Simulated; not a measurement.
# Lattice vibrations of CsH along high-symmetry lines

CsH (space group Pm3̄m, No. 221); a = 3.639 Å. The plot shows phonons computed with LDA from force constants that density-functional perturbation theory gave on 4 × 4 × 4 wavevectors, at the computed lattice constants.

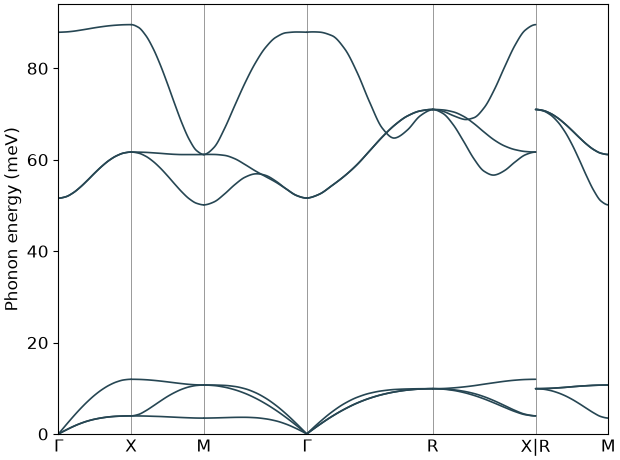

Six branches are drawn, three for each of the two atoms of the primitive cell. A gap from 12.0 to 50.1 meV parts the acoustic from the optical branches on these lines. The zero-point energy comes to 55 meV per atom. The LO–TO splitting is included. It puts the highest mode at Γ, approached from X, at 87.9 meV; without it all modes there would lie at 51.6 meV or below.

```
point                frequencies (meV)
    Γ        0.0 (3×), 51.6 (2×), 87.9
    X  4.0 (2×), 12.0, 61.7 (2×), 89.6
    M  3.5, 10.7 (2×), 50.1, 61.1 (2×)
    R              9.9 (3×), 71.0 (3×)
```

The structure is taken as given: this run doesn't tell whether it is the form that the compound takes at room conditions.

Cost of the run (DFPT phonons, LDA, CsH, 2 atoms, k-mesh 8×8×8, cutoff 420 eV, q-mesh 4×4×4): 93 s of wall time on 2 threads of Arm Neoverse V2, shared host.
